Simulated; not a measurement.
## Vibrations at H_i in Al2ZnS4 (Fd-3m)

Aim: the vibrational modes that H_i brings to Al2ZnS4 (Fd-3m) at charge −1. Model: a cell of 56 host atoms with 1 H put in, relaxed beforehand.

Calculated with an electronic-structure code; plane-wave PAW DFT, PBEsol; finite-displacement force constants among the atoms nearest to a defect, the others at rest; PAW set soft_1.

### Step 1. Set-up

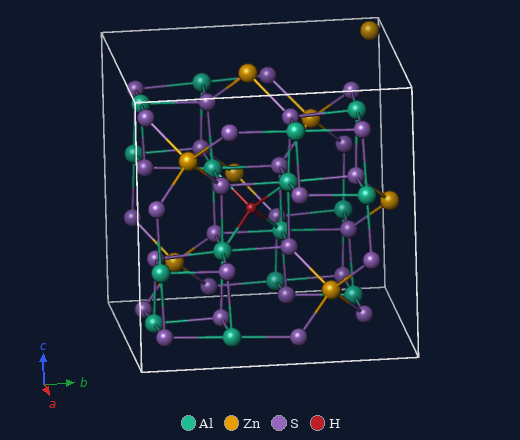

The starting structure, seen slightly off an axis (aluminium teal, zinc orange, sulfur purple, hydrogen red). Bonds to atoms that aren't drawn are left out.

The cell holds 57 atoms: 16 Al, 8 Zn, 32 S and 1 H. Its edges and angles: a = 9.974 Å, b = 9.974 Å, c = 9.974 Å, α = 90.0°, β = 90.0°, γ = 90.0°. It derives from Al2ZnS4 (space group Fd-3m). Nearest the centre at fractional (0.463, 0.537, 0.537): H57 at 0.63 Å, S26 at 1.43 Å, Al1 at 1.98 Å, Al6 at 1.98 Å, Al12 at 1.98 Å, S33 at 2.35 Å, S51 at 2.35 Å, S56 at 2.35 Å. The cell carries charge −1.

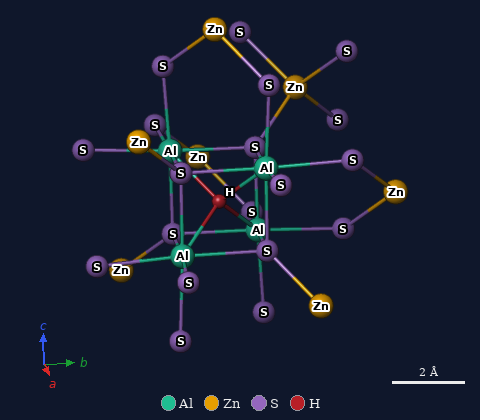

The atoms within 5 Å of the centre.

The cell's shortest repeat is 10.0 Å.

### Step 2. Vibrational modes, charge −1

Forces under small displacements give the force constants. A mode that lives on the defect needs only the atoms around it, at up to six displacements each.

The 9 atoms nearest to the defect's light atom are displaced in turn, the others stay at rest.

Contents of phon.qm1/input.yaml:

```yaml
crystal:
  lattice:
    - [9.97351626, 0.0, 0.0]
    - [0.0, 9.97351626, 0.0]
    - [0.0, 0.0, 9.97351626]
  atoms:
    - { symbol: Al, position: [0.37841604685, 0.37925609366, 0.62180516428] }
    - { symbol: Al, position: [0.37567264436, 0.87581019928, 0.12525076219] }
    - { symbol: Al, position: [0.87497993786, 0.37650377035, 0.12524911545] }
    - { symbol: Al, position: [0.87498538163, 0.87581646307, 0.62455687447] }
    - { symbol: Al, position: [0.37568401251, 0.12551157311, 0.87555045483] }
    - { symbol: Al, position: [0.37842161663, 0.62206756157, 0.37898871643] }
    - { symbol: Al, position: [0.8749850707, 0.12550865064, 0.37623951663] }
    - { symbol: Al, position: [0.87498777983, 0.62481449444, 0.87554611603] }
    - { symbol: Al, position: [0.12468198965, 0.12551260991, 0.62456253169] }
    - { symbol: Al, position: [0.12467456756, 0.62481714335, 0.12525361233] }
    - { symbol: Al, position: [0.62398683109, 0.12550735169, 0.12525103454] }
    - { symbol: Al, position: [0.62123870156, 0.6220830254, 0.62181498139] }
    - { symbol: Al, position: [0.12468608482, 0.37650429303, 0.87556199397] }
    - { symbol: Al, position: [0.12468582467, 0.87581827105, 0.37624874611] }
    - { symbol: Al, position: [0.62124602838, 0.37925303471, 0.37899177975] }
    - { symbol: Al, position: [0.62398790698, 0.87580977211, 0.87556120794] }
    - { symbol: Zn, position: [0.24756138109, 0.24837632562, 0.24812252016] }
    - { symbol: Zn, position: [0.24756192873, 0.75293814359, 0.75268447676] }
    - { symbol: Zn, position: [0.75210858773, 0.24839246351, 0.75266668706] }
    - { symbol: Zn, position: [0.75211885735, 0.75293125366, 0.24813050132] }
    - { symbol: Zn, position: [-0.00016377187, 0.00065939788, 0.00039742095] }
    - { symbol: Zn, position: [-0.00016373627, 0.50066096306, 0.50040041798] }
    - { symbol: Zn, position: [0.49983822402, 0.00066181995, 0.50040163095] }
    - { symbol: Zn, position: [0.49983669771, 0.50066158636, 0.0004016376] }
    - { symbol: S, position: [0.38427531785, 0.11551106895, 0.11525433048] }
    - { symbol: S, position: [0.38044344608, 0.62005026473, 0.61978795155] }
    - { symbol: S, position: [0.88497994007, 0.11552097301, 0.61595565186] }
    - { symbol: S, position: [0.88497485305, 0.61621780278, 0.1152518493] }
    - { symbol: S, position: [0.36563408554, 0.36645803412, 0.86544236932] }
    - { symbol: S, position: [0.36563381981, 0.86570229014, 0.36620060407] }
    - { symbol: S, position: [0.86487767711, 0.36645739163, 0.36619676093] }
    - { symbol: S, position: [0.86559286638, 0.8664211971, 0.86616046454] }
    - { symbol: S, position: [0.38044933035, 0.38127427669, 0.38101045882] }
    - { symbol: S, position: [0.38427644815, 0.88580764649, 0.88554865554] }
    - { symbol: S, position: [0.88497927388, 0.38510125018, 0.88554364168] }
    - { symbol: S, position: [0.88498210501, 0.88580678227, 0.38484127213] }
    - { symbol: S, position: [0.36563009514, 0.13562443694, 0.63460301093] }
    - { symbol: S, position: [0.36562406724, 0.63486245008, 0.13535819558] }
    - { symbol: S, position: [0.86559136393, 0.13489860117, 0.13463544672] }
    - { symbol: S, position: [0.86487337516, 0.63486812834, 0.63460130765] }
    - { symbol: S, position: [0.13479091165, 0.36646083762, 0.63461084072] }
    - { symbol: S, position: [0.13406524564, 0.86642229359, 0.13464167362] }
    - { symbol: S, position: [0.63403529728, 0.36645560917, 0.13536354528] }
    - { symbol: S, position: [0.63403823543, 0.865708255, 0.63461044332] }
    - { symbol: S, position: [0.13407509266, 0.13490030089, 0.86616497369] }
    - { symbol: S, position: [0.13479135959, 0.63486585571, 0.36620063156] }
    - { symbol: S, position: [0.63403953613, 0.13562231902, 0.36619736515] }
    - { symbol: S, position: [0.63403909621, 0.63486351337, 0.86544392277] }
    - { symbol: S, position: [0.11468515304, 0.38509840721, 0.11526234535] }
    - { symbol: S, position: [0.11468920081, 0.88580956818, 0.61596422748] }
    - { symbol: S, position: [0.61920861747, 0.38128890609, 0.61977902651] }
    - { symbol: S, position: [0.6153933238, 0.88580293352, 0.11526214585] }
    - { symbol: S, position: [0.11469048287, 0.11551876661, 0.38484621407] }
    - { symbol: S, position: [0.11468923662, 0.61622015703, 0.88554875127] }
    - { symbol: S, position: [0.61539758699, 0.1155174105, 0.88554554047] }
    - { symbol: S, position: [0.61921957839, 0.62004834776, 0.38102104193] }
    - { symbol: H, position: [0.49981326181, 0.50067237264, 0.50038992157] }
  host:
    repeats: [1, 1, 1]
    atoms:
      - { symbol: Al, position: [0.375, 0.375, 0.625] }
      - { symbol: Al, position: [0.375, 0.875, 0.125] }
      # ... 54 more atoms of the perfect host
total_charge: -1
basis:
  ecutwfc: 420
  xc_grid: 2
hamiltonian:
  xc: pbesol
  pseudopotentials: { kind: paw, paw: { folder: soft_1 }, xc_functional: pbe }
kpoints:
  mp_grid: { grid: [1, 1, 1] }
scf:
  occupations: { method: fermi_dirac, width: 0.01 }
  max_iter: 80
output: {}
checkpoint:
  read: "../qm1.relax_smeared.run"
  write: "../phon.qm1.run"
  compress: false
  write_wavefunctions: false
  write_every: 100000
phonons:
  supercell: [1, 1, 1]
  displaced_sites: [0, 5, 11, 14, 25, 32, 50, 55, 56]
```

Command:

```
dft run input.yaml --threads 4 --pin off --max-ram 7536MiB --backend cpu --events-out ev --progress --plain --runs-dir out
```

Numbers of over 12 decimals in the logs are rounded to 6 here.

The log of the run:

```text
[... repeated set-up lines and file paths are left out, and long positions are rounded to six places ...]
Warning: the atoms were moved onto the symmetric positions of the space group found under crystal.symmetry.tolerance 1.0e-5 (fractional; [...]
Warning: checkpoint.read: the run can stay near the saved state's solution: 56 site(s) moved relative to the saved geometry (max |Δs| = 7.365e-6 fractional); [...]
Engine: dft, aarch64-unknown-linux-gnu
Pseudopotentials: kind: paw
Pseudopotential: Al, paw, valence charge 3, recommended cutoff 420 eV (normal), soft_1/Al.paw
Pseudopotential: Zn, paw, valence charge 12, recommended cutoff 420 eV (normal), soft_1/Zn.paw
Pseudopotential: S, paw, valence charge 6, recommended cutoff 420 eV (normal), soft_1/S.paw
Pseudopotential: H, paw, valence charge 1, recommended cutoff 420 eV (normal), soft_1/H.paw
Functional definition: PBEsol
  exchange = pbesol_x
  correlation = pbesol_c
Crystal: 57 atoms, lattice volume = 992.076 Å³
Basis set: ecut = 420 eV, 19381 PW (Γ), exchange–correlation on 144×144×144 points (8 copies of the dense FFT grid, shifted against one another)
Bands: 226, of which v1, the nominal top of the filled ones, is band 169 counted from 1 (168 counted from 0)
Symmetry: 6 space group operations
k-points: 1
Non-local potential: Al, projectors of the file, l = 0: 2, l = 1: 2, l = 2: 1
Non-local potential: Zn, projectors of the file, l = 0: 2, l = 1: 2, l = 2: 3, l = 3: 1
Non-local potential: S, projectors of the file, l = 0: 2, l = 1: 2, l = 2: 1
Non-local potential: H, projectors of the file, l = 0: 2, l = 1: 1
PAW form: soft (Blöchl's): semilocal exchange-correlation on the pseudo side does not see the compensation charge
PAW frozen core: Al, regenerated for the run's functional, and the local potential with it (the file was generated under x = pbe(κ = 0.804, μ = 0.219515), c = pbe(β = 0.066725))
PAW frozen core: Zn, regenerated for the run's functional, and the local potential with it (the file was generated under x = pbe(κ = 0.804, μ = 0.219515), c = pbe(β = 0.066725))
PAW frozen core: S, regenerated for the run's functional, and the local potential with it (the file was generated under x = pbe(κ = 0.804, μ = 0.219515), c = pbe(β = 0.066725))
PAW one-centre angular grid: Al, 110 points (default); XC on 64 Gauss nodes
PAW one-centre angular grid: Zn, 590 points (default); XC on 64 Gauss nodes
PAW one-centre angular grid: S, 110 points (default); XC on 64 Gauss nodes
PAW one-centre angular grid: H, 110 points (default); XC on 64 Gauss nodes
Initial density: read from a saved state, or passed on in memory by an earlier SCF of this step, an earlier step, the calling program or the single point that the run made first, carried with its atoms to this geometry
Initial wavefunctions: pseudopotential atomic-orbital guess
Functional: x = pbesol(κ = 0.804, μ = 0.123457), c = pbesol(β = 0.046)
iter 1 solved again at ethr=2.36e-7 eV; its pass at ethr=3.10e-3 eV (dr2=7.97e-4 eV) is discarded
SCF iter   1: F=—  HF=-63019.847879 eV  |F-HF|=—  |Δ(HF+E_count)|=         —  Δρ=5.76e-6  dr2=2.04e-7  ethr=2.36e-7  ⟨swp⟩=16.0  Hψ=2534  notcnv=0  defer=3
eigensolver tolerance schedule: the retry pair's looser diagonalisation over-reported the residual by 3909.24 of it (diagonalisation noise at 0.42 of the residual, at the tolerance the schedule requests for it); [...]
preconditioner: auto → Resta (q_TF=auto, 2.280 Å⁻¹)  ε∞=5.2  [insulator: Δε(μ)=1.054 eV  Ē_g=10.615 eV  σ=0.010 eV  W_gap=1.00  n_scr=202 (ndim 8)  ℏωp=21.7 eV  f_vac=0.000  D(μ)=0.00/eV (n_scr^D=0)  ε∞_Penn≈5.2]
SCF iter   2: F=—  HF=-63019.849315 eV  |F-HF|=—  |Δ(HF+E_count)|=   1.44e-3  Δρ=4.39e-6  dr2=1.07e-7  ethr=6.03e-11  ⟨swp⟩=8.0  Hψ=875  notcnv=0  defer=1
SCF iter   3: F=—  HF=-63019.849315 eV  |F-HF|=—  |Δ(HF+E_count)|=   3.18e-8  Δρ=1.85e-6  dr2=2.37e-8  ethr=3.18e-11  ⟨swp⟩=2.0  Hψ=324  notcnv=0  defer=1
[...]
SCF 4 converged in 9 iterations: F = -63019.849306 eV  dr2 = 4.39e-12
[...]
SCF 5 converged in 10 iterations: F = -63019.849305 eV  dr2 = 1.10e-13
[...]
SCF 6 converged in 9 iterations: F = -63019.849281 eV  dr2 = 2.98e-12
[...]
SCF 7 converged in 10 iterations: F = -63019.849287 eV  dr2 = 2.54e-13
[...]
SCF 8 converged in 9 iterations: F = -63019.849292 eV  dr2 = 5.73e-12
[...]
SCF 9 converged in 10 iterations: F = -63019.849288 eV  dr2 = 2.80e-13
Symmetry: 1 space group operations
[...]
SCF 10 converged in 9 iterations: F = -63019.849291 eV  dr2 = 5.20e-12
[...]
SCF 11 converged in 10 iterations: F = -63019.849288 eV  dr2 = 3.85e-13
[...]
SCF 12 converged in 9 iterations: F = -63019.849288 eV  dr2 = 4.09e-12
[...]
SCF 13 converged in 10 iterations: F = -63019.849280 eV  dr2 = 1.85e-13
[...]
SCF 14 converged in 9 iterations: F = -63019.849289 eV  dr2 = 3.70e-12
[...]
SCF 15 converged in 10 iterations: F = -63019.849279 eV  dr2 = 1.69e-13
SCF converged after 8 iterations
Free energy (F): -63019.849315 eV
Harris-Foulkes:  -63019.849315 eV  (|F-HF|=5.09e-11)
Internal energy: -63019.849315 eV  (E = F + TS)
E sigma→0 (E₀):  -63019.849315 eV
Fermi energy:    8.050220 eV
--- Per-component energies (eV) ---
  E_band       = 327.975611
  E_kinetic    = 5041.508770
  E_local      = -22151.660980  (includes V_loc(G=0)·N_el)
  E_nonlocal   = 7817.297198
  E_hartree    = 8467.846933
  E_xc         = -4094.169697
  E_vxc        = -3599.249138  (∫ρ·V_xc dr)
  E_paw        = -41135.259745  (= ΣΔE_a)
  E_vpaw       = -3715.610642  (= ΣTr[D̂ρ^β])
  E_aug_tail   = -0.002796  (compensation charges beyond the density's cutoff)
  E_ewald      = -16974.076450
  E_core_change = 8.667452  (= ΣΔE_core)
  E_smearing   = -0.000000  (= −TS)
  E_closure    = -0.000000  (closes the sum)
  E_deformation_potential = -13.411803  (in the stress; not in F)
  Σ components = -63019.849315   (vs F -63019.849315, Δ=0.00e0)
--- Forces (eV/Å), atoms counted from 1 ---
  atom   1  Al     0.00076847     0.00066717    -0.00066717
  atom   2  Al    -0.00001479    -0.00031871     0.00031871
  [... 3 atoms left out ...]
  atom   6  Al     0.00078721    -0.00078721     0.00078721
  [... 5 atoms left out ...]
  atom  12  Al    -0.00066717    -0.00076847    -0.00066717
  [... 2 atoms left out ...]
  atom  15  Al    -0.00066717     0.00066717     0.00076847
  [... 2 atoms left out ...]
  atom  18  Zn    -0.00120239     0.00120239     0.00082329
  [... 7 atoms left out ...]
  atom  26  S      0.00166807    -0.00166807    -0.00192261
  [... 6 atoms left out ...]
  atom  33  S      0.00166807     0.00192261     0.00166807
  [... 17 atoms left out ...]
  atom  51  S     -0.00129302     0.00129302    -0.00129302
  [... 4 atoms left out ...]
  atom  56  S     -0.00192261    -0.00166807     0.00166807
  atom  57  H      0.00016536    -0.00016536     0.00016536
  max |Σ_I F_I| component: 8.11e-8 eV/Å
--- Band table (eV) ---
  k-point 0: bands = ["-7.7253", "-7.1057", "-6.9101", "-6.9101", [... 218 left out ...] "13.5776", "13.5776", "13.5776", "13.6481"]
--- Phonons: 14 displaced members + reference (amplitude 0.0025 Å, Σ member SCF iterations 133) ---
  symmetry images taken by strict's conditions (phonons.symmetry_images: auto; settled by no image being taken that strict refuses)
  force constants formed among 9 of 57 sites (Al 0, Al 5, Al 11, Al 14, S 25, S 32, S 50, S 55, H 56); the other 48 at rest. The modes move the named sites alone.
  the frequencies, the zero-point energy and the sums are of the block with the acoustic sum rule laid on its rows. Row sums over every site: 1.1e-4 eV/Å² at the most
  transpose residual: 1.5e-5 eV/Å²
  largest component of a force at the reference: 1.9e-3 eV/Å on a named site, 1.2e-3 eV/Å on a site at rest
  frequencies among the named sites at Γ of the cell (cm⁻¹): 185.28 185.29 185.29 189.58 189.59 189.59 227.38 227.38 243.06 243.08 243.08 270.55 304.57 304.57 304.57 307.21 307.21 340.51 340.53 340.53 380.96 380.96 380.96 398.94 929.75 929.93 929.93
  unstable modes among the named sites: 0
  frequencies as built, with no sum rule (cm⁻¹): 185.28 185.29 185.29 189.59 189.59 189.59 227.38 227.38 243.06 243.08 243.08 270.55 304.57 304.57 304.57 307.21 307.21 340.51 340.53 340.53 380.96 380.96 380.96 398.94 929.75 929.92 929.92
  zero-point energy: 0.586464 eV/cell   skipped modes (ω ≤ 0): 0
  not written: the harmonic force-constant file, the file of eigenvectors (these modes' are written with the force constants), the density of states and the dispersion, which are of every site
```

The job ended after 87 s (4 threads of Arm Neoverse V2, shared host; peak memory 1.1 GiB; 5.5 min of CPU time).

Frequencies (cm⁻¹): 185, 185, 185, 190, 190, 190, 227, 227, 243, 243, 243, 271, 305, 305, 305, 307, 307, 341, 341, 341, 381, 381, 381, 399, 930, 930, 930.

The highest modes, neighbours within 0.3 cm⁻¹ together, with the atoms that hold the largest share of the mass-weighted motion:

```tsv
mode (cm⁻¹)	modes	mostly on	share
930	3	H57	0.98
399	1	4 Al atoms	0.52
381	3	4 Al atoms	0.50
341	3	4 Al atoms	0.52
307	2	4 S atoms	0.57
```

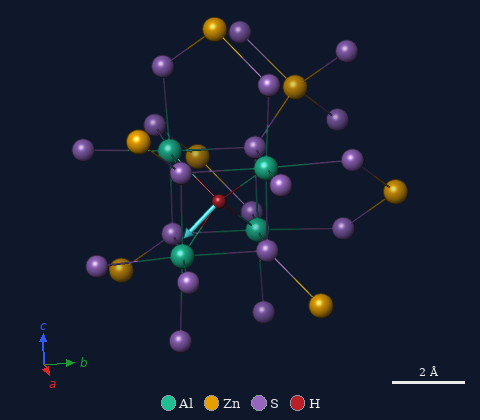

Displacements in the mode at 930 cm⁻¹; arrows are exaggerated.

The same force constants with one atom's mass changed (harmonic; one of equivalent atoms and modes; a selection: the three modes with most weight on each atom were tried, and rows pass where the shift fits the atom's share). 0.113 u is the muon, whose zero-point motion makes the harmonic value poor.

```tsv
atom	mass (u)	new mass (u)	mode (cm⁻¹)	with the new mass (cm⁻¹)	old over new
H57	1.008	0.113	930	2748	0.338
H57	1.008	2.014	930	666	1.396
H57	1.008	3.016	930	554	1.679
```

### Step 3. What came out

```
atoms displaced      : 9
highest modes        : 930 (3 modes), 399, 381 (3 modes), 341 (3 modes) cm⁻¹
highest mode lies on : H57, share 0.98
```

In words: The highest mode among the displaced atoms lies at 930 cm⁻¹, with a share of 0.98 on H57. More than 3 % above the host's highest zone-centre mode (472 cm⁻¹, from a linear-response run of the host's unit cell, which may be at another functional or a lower cutoff, so it is good to some per cent) lie 930 cm⁻¹ (3 modes, H57). A mode above the host's spectrum can't spread into the crystal, and holding atoms can only lower the highest mode, so that one is local unless the host has higher modes off the zone centre. In the relaxed cell the nearest neighbours of H57 are S33 at 2.06 Å, S26 at 2.06 Å and S56 at 2.06 Å. Whether the electrons beyond those of H⁺ bind to the hydrogen or fill the cell's lowest conduction state wasn't tested here; in the second case these are the modes of H⁺ beside free electrons. Deuterium moves the 930 cm⁻¹ mode to 666 cm⁻¹, a ratio of 1.396 against √2 = 1.414 for a hydrogen on a fixed wall. Limits: harmonic modes at zero temperature, the far atoms held, one cell of 57 atoms sampled at the zone centre, and PBEsol's own bond lengths, which move frequencies by a few per cent.

[Logs are printed without paths, hosts, clocks, repeated set-up lines and the standing remarks that a program may print on its own settings, such as how far it seeks lower states.]

[Hosts, paths, dates, database ids (printed as entryN), source tags and the programs' standing remarks are cut or masked in the printed files.]

[For some hosts the program warned that the k-mesh of the response run may be too coarse for force constants and the static dielectric constant; such warnings are not shown here.]
